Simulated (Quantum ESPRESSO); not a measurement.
# TlBr (Pm-3m): phonons by level of theory, part 2 of 4

How much do the vibrations of TlBr (Pm-3m) move from one level of theory to another?

Quantum ESPRESSO 7.5; DFT LDA, scalar-relativistic, plane waves, PseudoDojo norm-conserving pseudopotentials.

So far. Step 2 (A probe with smearing): A gap of 1.7 eV opens on this mesh, so the crystal is taken as an insulator; the start stands at -2.6 GPa. Step 4 (Ground state): The cell stands at -0.016 GPa, close enough for phonons.

In doubt: a PseudoDojo file used here is known to give poor structures and forces (step 8), so the values of those runs are not to be relied on.

## 5. Zone-centre response

At q = 0 one unit cell holds all displacements; symmetry groups them into irreducible representations that are solved one by one. The response to a field gives ε∞ and the Born charges, which polar modes need.

The input, ph.in:

```
phonons
 &inputph
    prefix='x',
    outdir='./tmp',
    fildyn='g.dyn',
    tr2_ph=1.0d-18,
    epsil=.true.,
 /
0.000000000000 0.000000000000 0.000000000000
```

Launch:

```sh
OMP_NUM_THREADS=1 mpirun -n 4 ph.x -nk 4 -in ph.in > ph.out
```

Output:

```text
[banners, grids, parts of the stress and lines that vanish by symmetry left out]
[banner, memory and clock lines left out]
Program PHONON v.7.5

     ./tmp/x.save/

     IMPORTANT: XC functional enforced from input :
     Exchange-correlation= PW
                           (   1   4   0   0   0   0   0)
     Any further DFT definition will be discarded
     Please, verify this is what you really want

     G-vector sticks info

     Reading collected, re-writing distributed wavefunctions in ./tmp/

     Number and degeneracy of irreps per q-point
       N         xq(1)         xq(2)         xq(3)   N irreps
       1   0.000000000   0.000000000   0.000000000       2
        3   3

     Calculation of q =    0.0000000   0.0000000   0.0000000

     phonons

     bravais-lattice index     =            0
     lattice parameter (alat)  =       7.2539  a.u.
     unit-cell volume          =     381.6909 (a.u.)^3
     number of atoms/cell      =            2
     number of atomic types    =            2
     kinetic-energy cut-off    =      62.0000  Ry
     charge density cut-off    =     248.0000  Ry
     convergence threshold     =      1.0E-18
     beta                      =       0.7000
     number of iterations used =            4
     Exchange-correlation= PW
                           (   1   4   0   0   0   0   0)

     celldm(1)=    7.25388  celldm(2)=    0.00000  celldm(3)=    0.00000
     celldm(4)=    0.00000  celldm(5)=    0.00000  celldm(6)=    0.00000

     crystal axes: (cart. coord. in units of alat)
               a(1) = (  1.0000  0.0000  0.0000 )
               a(2) = (  0.0000  1.0000  0.0000 )
               a(3) = (  0.0000  0.0000  1.0000 )

     reciprocal axes: (cart. coord. in units 2 pi/alat)
               b(1) = (  1.0000  0.0000  0.0000 )
               b(2) = (  0.0000  1.0000  0.0000 )
               b(3) = (  0.0000  0.0000  1.0000 )

     Atoms inside the unit cell:

     Cartesian axes

     site n.  atom      mass           positions (alat units)
        1  Tl    204.3800   tau(    1) = (    0.00000    0.00000    0.00000  )
        2  Br     79.9040   tau(    2) = (    0.50000    0.50000    0.50000  )

     Computing dynamical matrix for
                    q = (   0.0000000   0.0000000   0.0000000 )

     49 Sym.Ops. (with q -> -q+G )

     G cutoff =  330.5469  (  25269 G-vectors)     FFT grid: ( 40, 40, 40)
     number of k points=    20
                       cart. coord. in units 2pi/alat
        k(    1) = (   0.0000000   0.0000000   0.0000000), wk =   0.0092593
        k(    2) = (   0.0000000   0.0000000   0.1666667), wk =   0.0555556
        k(    3) = (   0.0000000   0.0000000   0.3333333), wk =   0.0555556
        [... further k-points left out ...]

     PseudoPot. # 1 for Tl read from file:
     ./pseudo/Tl.upf
     Pseudo is Norm-conserving + core correction, Zval = 13.0
     Using radial grid of 1936 points,  6 beta functions with:
                l(1) =   0
                l(2) =   0
                l(3) =   1
                l(4) =   1
                l(5) =   2
                l(6) =   2

     PseudoPot. # 2 for Br read from file:
     ./pseudo/Br.upf
     Pseudo is Norm-conserving + core correction, Zval =  7.0
     Using radial grid of 1084 points,  6 beta functions with:
                l(1) =   0
                l(2) =   0
                l(3) =   1
                l(4) =   1
                l(5) =   2
                l(6) =   2

     Mode symmetry, O_h (m-3m)  point group:

     Electric field:
     Dielectric constant
     Born effective charges as d Force / d E

     Atomic displacements:
     There are    2 irreducible representations

     Representation     1      3 modes -  To be done

     Representation     2      3 modes -  To be done

     Alpha used in Ewald sum =   2.4000

     Electric Fields Calculation

      iter #   1   av.it.:   7.3
      thresh= 1.000E-02 alpha_mix =  0.700 |ddv_scf|^2 =  4.318E-07

      iter #   2   av.it.:  13.0
      thresh= 6.571E-05 alpha_mix =  0.700 |ddv_scf|^2 =  3.266E-07

      iter #   3   av.it.:  12.2
      thresh= 5.715E-05 alpha_mix =  0.700 |ddv_scf|^2 =  3.490E-09

      iter #   4   av.it.:  12.1
      thresh= 5.908E-06 alpha_mix =  0.700 |ddv_scf|^2 =  4.261E-11

      iter #   5   av.it.:  12.2
      thresh= 6.527E-07 alpha_mix =  0.700 |ddv_scf|^2 =  4.608E-13

      iter #   6   av.it.:  12.2
      thresh= 6.788E-08 alpha_mix =  0.700 |ddv_scf|^2 =  2.725E-15

      iter #   7   av.it.:  12.6
      thresh= 5.220E-09 alpha_mix =  0.700 |ddv_scf|^2 =  5.795E-17

      iter #   8   av.it.:  12.7
      thresh= 7.612E-10 alpha_mix =  0.700 |ddv_scf|^2 =  6.340E-20

     End of electric fields calculation

          Dielectric constant in cartesian axis

          (       7.764212132       0.000000000       0.000000000 )
          (       0.000000000       7.764212132       0.000000000 )
          (       0.000000000       0.000000000       7.764212132 )

          Effective charges (d Force / dE) in cartesian axis without acoustic sum rule applied (asr)

           atom    1  Tl    Mean Z*:        2.18682
      Ex  (        2.18682        0.00000        0.00000 )
      Ey  (        0.00000        2.18682        0.00000 )
      Ez  (        0.00000        0.00000        2.18682 )
           atom    2  Br    Mean Z*:       -2.23149
      Ex  (       -2.23149        0.00000        0.00000 )
      Ey  (        0.00000       -2.23149        0.00000 )
      Ez  (        0.00000        0.00000       -2.23149 )

          Effective charges Sum: Mean:       -0.04467
             -0.04467        0.00000        0.00000
              0.00000       -0.04467        0.00000
              0.00000        0.00000       -0.04467

          Effective charges (d Force / dE) in cartesian axis with asr applied:
           atom    1  Tl    Mean Z*:        2.20916
      E*x (        2.20916        0.00000        0.00000 )
      E*y (        0.00000        2.20916        0.00000 )
      E*z (        0.00000        0.00000        2.20916 )
           atom    2  Br    Mean Z*:       -2.20916
      E*x (       -2.20916        0.00000        0.00000 )
      E*y (        0.00000       -2.20916        0.00000 )
      E*z (        0.00000        0.00000       -2.20916 )

     Representation #   1 modes #   1   2   3

     Self-consistent Calculation

      iter #   1   av.it.:   6.3
      thresh= 1.000E-02 alpha_mix =  0.700 |ddv_scf|^2 =  2.414E-07

      iter #   2   av.it.:  12.4
      thresh= 4.913E-05 alpha_mix =  0.700 |ddv_scf|^2 =  7.783E-08

      iter #   3   av.it.:  12.6
      thresh= 2.790E-05 alpha_mix =  0.700 |ddv_scf|^2 =  3.870E-09

      iter #   4   av.it.:  12.6
      thresh= 6.221E-06 alpha_mix =  0.700 |ddv_scf|^2 =  4.682E-11

      iter #   5   av.it.:  12.6
      thresh= 6.843E-07 alpha_mix =  0.700 |ddv_scf|^2 =  1.069E-12

      iter #   6   av.it.:  12.3
      thresh= 1.034E-07 alpha_mix =  0.700 |ddv_scf|^2 =  1.238E-15

[...]
End of self-consistent calculation

     Convergence has been achieved

     Representation #   2 modes #   4   5   6

     Self-consistent Calculation

[...]
iter #   2   av.it.:  12.9
      thresh= 1.693E-04 alpha_mix =  0.700 |ddv_scf|^2 =  2.528E-06

      iter #   3   av.it.:  12.2
      thresh= 1.590E-04 alpha_mix =  0.700 |ddv_scf|^2 =  7.066E-10

      iter #   4   av.it.:  12.3
      thresh= 2.658E-06 alpha_mix =  0.700 |ddv_scf|^2 =  3.967E-11

      iter #   5   av.it.:  12.8
      thresh= 6.298E-07 alpha_mix =  0.700 |ddv_scf|^2 =  2.857E-12

      iter #   6   av.it.:  12.4
      thresh= 1.690E-07 alpha_mix =  0.700 |ddv_scf|^2 =  8.389E-15

      iter #   7   av.it.:  12.6
      thresh= 9.159E-09 alpha_mix =  0.700 |ddv_scf|^2 =  1.876E-16

      iter #   8   av.it.:  12.4
      thresh= 1.370E-09 alpha_mix =  0.700 |ddv_scf|^2 =  5.371E-19

     End of self-consistent calculation

     Convergence has been achieved

     Number of q in the star =    1
     List of q in the star:
          1   0.000000000   0.000000000   0.000000000

          Dielectric constant in cartesian axis

          (       7.764212132       0.000000000       0.000000000 )
          (       0.000000000       7.764212132       0.000000000 )
          (       0.000000000       0.000000000       7.764212132 )

          Effective charges (d Force / dE) in cartesian axis without acoustic sum rule applied (asr)

           atom    1  Tl    Mean Z*:        2.18682
      Ex  (        2.18682        0.00000        0.00000 )
      Ey  (        0.00000        2.18682        0.00000 )
      Ez  (        0.00000        0.00000        2.18682 )
           atom    2  Br    Mean Z*:       -2.23149
      Ex  (       -2.23149        0.00000        0.00000 )
      Ey  (        0.00000       -2.23149        0.00000 )
      Ez  (        0.00000        0.00000       -2.23149 )

          Effective charges Sum: Mean:       -0.04467
             -0.04467        0.00000        0.00000
              0.00000       -0.04467        0.00000
              0.00000        0.00000       -0.04467

          Effective charges (d Force / dE) in cartesian axis with asr applied:
           atom    1  Tl    Mean Z*:        2.20916
      E*x (        2.20916        0.00000        0.00000 )
      E*y (        0.00000        2.20916        0.00000 )
      E*z (        0.00000        0.00000        2.20916 )
           atom    2  Br    Mean Z*:       -2.20916
      E*x (       -2.20916        0.00000        0.00000 )
      E*y (        0.00000       -2.20916        0.00000 )
      E*z (        0.00000        0.00000       -2.20916 )

     Diagonalizing the dynamical matrix

     q = (    0.000000000   0.000000000   0.000000000 )

 **************************************************************************
     freq (    1) =      -0.043288 [THz] =      -1.443934 [cm-1]
     freq (    2) =      -0.043288 [THz] =      -1.443934 [cm-1]
     freq (    3) =      -0.043288 [THz] =      -1.443934 [cm-1]
     freq (    4) =       1.413856 [THz] =      47.161171 [cm-1]
     freq (    5) =       1.413856 [THz] =      47.161171 [cm-1]
     freq (    6) =       1.413856 [THz] =      47.161171 [cm-1]
 **************************************************************************

     Mode symmetry, O_h (m-3m)  point group:

     freq (   1-   3) =         -1.4  [cm-1]   --> T_1u G_15  G_4- I
     freq (   4-   6) =         47.2  [cm-1]   --> T_1u G_15  G_4- I
```

Elapsed: 81 s, on 4 MPI ranks of Intel Xeon at 2.70GHz, shared host; 5.4 min of CPU time.

Read from the output:

```yaml
miss_of_the_charge_sum_rule: 0.04467 e
largest_acoustic_frequency_at_the_zone_centre_before_the_sum_rule: -1.44 cm⁻¹
highest_optical_zone_centre_mode_no_lo_to_term: 47.16 cm⁻¹
lowest_optical_zone_centre_mode: 47.16 cm⁻¹
mean_high_frequency_dielectric_constant: 7.764
largest_born_charge_in_size_third_of_the_trace: 2.232 e
```

Born charge (rows field, columns displacement), before the sum rule (e), principal values of the symmetric part by kind of site:

```csv
atom,atoms with these values,low,middle,high,mean
Tl1,1,2.19,2.19,2.19,2.19
Br2,1,-2.23,-2.23,-2.23,-2.23
```

In full for Tl1:

```
2.19 0.00 0.00
0.00 2.19 0.00
0.00 0.00 2.19
```

High-frequency dielectric tensor:

```
7.76 0.00 0.00
0.00 7.76 0.00
0.00 0.00 7.76
```

The acoustic modes at Γ come out as far as 1.4 cm⁻¹ from zero, where they should vanish, a small numerical error; the Born charges miss their sum rule by 0.045 e, which is fair.

## 6. Zone-centre analysis

A rigid shift of the crystal must cost nothing, but grids and finite bases break this; the acoustic sum rule is imposed before the matrix is diagonalised again. With Born charges the intensities follow, and the static dielectric tensor.

The input, dynmat.in:

```
 &input
    fildyn='g.dyn',
    asr='simple',
    fileig='dynmat.eig',
    lperm=.true.,
 /
```

Launch:

```sh
dynmat.x -in dynmat.in > dynmat.out
```

Output:

```text
[banner, memory and clock lines left out]
Program DYNMAT v.7.5

     Reading Dynamical Matrix from file g.dyn
     ...Force constants read
     ...epsilon and Z* read
     A direction for q was not specified:TO-LO splitting will be absent

     Polarizability (A^3 units)
     multiply by 0.307244 for Clausius-Mossotti correction
        30.445460    0.000000    0.000000
         0.000000   30.445460    0.000000
         0.000000    0.000000   30.445460

     IR activities are in (D/A)^2/amu units

# mode   [cm-1]    [THz]      IR
    1     -0.00   -0.0000    0.0000
    2     -0.00   -0.0000    0.0000
    3      0.00    0.0000    0.0000
    4     47.17    1.4142    1.9601
    5     47.17    1.4142    1.9601
    6     47.17    1.4142    1.9601

Electronic dielectric permittivity tensor (relative, adimensional)
         7.764212    0.000000    0.000000
         0.000000    7.764212    0.000000
         0.000000    0.000000    7.764212

 ... with zone-center polar mode contributions
        40.978632    0.000000   -0.000000
         0.000000   40.978632   -0.000000
        -0.000000   -0.000000   40.978632
```

The job ended after 0.73 s (1 thread).

Numbers from this step:

- highest optical zone-centre mode (no LO-TO term): 47.17 cm⁻¹
- lowest optical zone-centre mode: 47.17 cm⁻¹
- mean static dielectric constant: 40.98

Unit eigenvectors of the mass-weighted matrix after the sum rule; no LO-TO term. The modes at Γ (shares of kinetic energy by element, %):

```csv
mode,frequency (cm⁻¹),symmetry,Tl %,Br %
1,0.0,acoustic,72,28
2,0.0,acoustic,72,28
3,0.0,acoustic,72,28
4,47.2,T1u,28,72
5,47.2,T1u,28,72
6,47.2,T1u,28,72
```

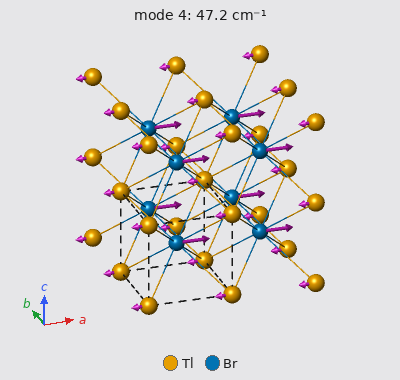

Displacement patterns of mode 4 at Γ; arrows are exaggerated. 2×2×2 cells are drawn. Some periodic images of atoms are drawn too.

Degenerate modes summed, no LO-TO term. Lines of the infrared spectrum (strongest = 100):

```csv
position (cm⁻¹),lines merged,label,"IR intensity, relative"
47,3,T1u,100
```

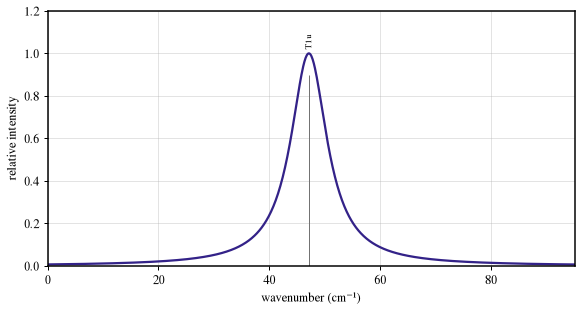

The infrared spectrum, broadened with Lorentzians of width 8 cm⁻¹; bars mark the lines.

Static dielectric tensor (ions relaxed, fixed cell):

```
40.98  0.00  0.00
 0.00 40.98  0.00
 0.00  0.00 40.98
```

The rule moves no optical mode by more than 0.1 cm⁻¹.

## 7. The LO-TO splitting (1 0 0)

A longitudinal polar mode sets up a macroscopic field that stiffens it; the term hangs on the direction from which q goes to zero.

The input, dynmat.in:

```
 &input
    fildyn='g.dyn',
    asr='simple',
    fileig='dynmat.eig',
    q(1)=1.0,
    q(2)=0.0,
    q(3)=0.0,
 /
```

Launch:

```sh
dynmat.x -in dynmat.in > dynmat.out
```

Output:

```text
[banner, memory and clock lines left out]
Program DYNMAT v.7.5

     Reading Dynamical Matrix from file g.dyn
     ...Force constants read
     ...epsilon and Z* read

     Polarizability (A^3 units)
     multiply by 0.307244 for Clausius-Mossotti correction
        30.445460    0.000000    0.000000
         0.000000   30.445460    0.000000
         0.000000    0.000000   30.445460

     IR activities are in (D/A)^2/amu units

# mode   [cm-1]    [THz]      IR
    1     -0.00   -0.0000    0.0000
    2     -0.00   -0.0000    0.0000
    3     -0.00   -0.0000    0.0000
    4     47.17    1.4142    1.9601
    5     47.17    1.4142    1.9601
    6    108.37    3.2489    1.9601
```

Run time: 0.73 s. Hardware: 1 thread.

Numbers from this step:

- highest mode moved by the LO-TO term: 108.4 cm⁻¹

Zone-centre frequencies as printed; negative means imaginary. Modes:

```csv
mode,frequency (cm⁻¹)
1,0
2,0
3,0
4,47.17
5,47.17
6,108.4
```

The field moves one mode, from 47 to 108 cm⁻¹; the others stay.

## 8. Relaxing the cell and atoms, PBE, PseudoDojo NC

Each level has its own equilibrium cell, and frequencies belong to that cell.

The potential files change with the level, under the same file names as before.

This step: DFT PBE, scalar-relativistic, plane waves, PseudoDojo norm-conserving pseudopotentials (Quantum ESPRESSO 7.5).

The input, relax.in:

```
 &control
    calculation='vc-relax',
    prefix='x',
    outdir='./tmp',
    pseudo_dir='./pseudo',
    tprnfor=.true.,
    tstress=.true.,
    forc_conv_thr=2.0d-05,
    etot_conv_thr=1.0d-07,
    nstep=40,
 /
 &system
    ibrav=0,
    nat=2,
    ntyp=2,
    ecutwfc=72,
    occupations='fixed',
    nbnd=12,
 /
 &electrons
    conv_thr=1.0d-11,
    mixing_beta=0.7,
    electron_maxstep=100,
 /
 &ions
 /
 &cell
    press_conv_thr=0.2,
 /
ATOMIC_SPECIES
 Tl    204.3800  Tl.upf
 Br     79.9040  Br.upf
CELL_PARAMETERS angstrom
     3.838590001    0.000000000    0.000000000
     0.000000000    3.838590001    0.000000000
     0.000000000    0.000000000    3.838590001
ATOMIC_POSITIONS crystal
 Tl     0.000000000   0.000000000   0.000000000
 Br     0.500000000   0.500000000   0.500000000
K_POINTS automatic
 6 6 6 0 0 0
```

Launch:

```sh
OMP_NUM_THREADS=1 mpirun -n 4 pw.x -nk 4 -in relax.in > relax.out
```

Output:

```text
[banners, grids, parts of the stress and lines that vanish by symmetry left out]
[banner, memory and clock lines left out]
Program PWSCF v.7.5

[...]
kinetic-energy cutoff     =      72.0000  Ry
     charge density cutoff     =     288.0000  Ry
     scf convergence threshold =      1.0E-11
[...]
energy convergence thresh.=      1.0E-07
     force convergence thresh. =      2.0E-05
     press convergence thresh. =      2.0E-01
     Exchange-correlation= PBE
                           (   1   4   3   4   0   0   0)
[...]
48 Sym. Ops., with inversion, found
[...]
number of k points=    20
[...]
End of self-consistent calculation
[...]
highest occupied, lowest unoccupied level (ev):     6.9371    8.4802
!    total energy              =    -153.19468383 Ry
[...]
convergence has been achieved in  10 iterations
[...]
kinetic-energy cutoff     =      72.0000  Ry
     charge density cutoff     =     288.0000  Ry
     scf convergence threshold =      1.0E-13
[...]
press convergence thresh. =      2.0E-01
     Exchange-correlation= PBE
                           (   1   4   3   4   0   0   0)
[...]
48 Sym. Ops., with inversion, found
[...]
number of k points=    20
[...]
c_bands:  1 eigenvalues not converged
[...]
End of self-consistent calculation
[...]
highest occupied, lowest unoccupied level (ev):     4.6258    6.6228
!    total energy              =    -153.20399709 Ry
[...]
convergence has been achieved in  12 iterations
[...]
atom    1 type  1   force =     0.00000000    0.00000000    0.00000000
     atom    2 type  2   force =     0.00000000    0.00000000    0.00000000
     Total force =     0.000000     Total SCF correction =     0.000000
[...]
total   stress  (Ry/bohr**3)                   (kbar)     P=        0.04
[...]
XML data file, charge density, pseudopotentials, collected wavefunctions
```

Elapsed: 39 s, on 4 MPI ranks.

Step by step:

```csv
step,energy less that of the first step (eV),largest force (eV/Å),pressure (GPa),volume (Å³)
1,0.0000,0.0000,4.83,56.56
2,-0.0379,0.0000,3.85,57.97
3,-0.0709,0.0000,2.89,59.54
4,-0.1048,0.0000,1.66,61.95
5,-0.1258,0.0000,0.28,65.56
6,-0.1265,0.0000,0.04,66.33
7,-0.1265,0.0000,0.00,66.45
8,-0.1265,0.0000,0.00,66.45
9,-0.1267,0.0000,0.00,66.45
```

```csv
"conventional cell, symmetrised",before,after,change
a (Å),3.839,4.050,+5.5 %
b (Å),3.839,4.050,+5.5 %
c (Å),3.839,4.050,+5.5 %
volume (Å³/atom),28.28,33.22,+17.5 %
```

The relaxed structure:

```xyz
2
Lattice="4.0504 0.0000 0.0000 0.0000 4.0504 0.0000 0.0000 0.0000 4.0504" Properties=species:S:1:pos:R:3 pbc="T T T"
Tl    0.0000    0.0000    0.0000
Br    2.0252    2.0252    2.0252
```

Numbers from this step:

```yaml
volume_per_atom: 33.22 Å³
pressure: 0.004 GPa
gap_on_the_k_mesh: 1.997 eV
```

The volume changes by +17.5 % from the cell with which this run began.

(Continued in part 3 of 4.)

[Host names and launcher messages were left out of these logs when they were recorded.]

[Logs are printed without paths, hosts, clocks, repeated set-up lines and the standing remarks that a program may print on its own settings, such as how far it seeks lower states.]

[Hosts, paths, dates, database ids (printed as entryN), source tags and the programs' standing remarks are cut or masked in the printed files.]
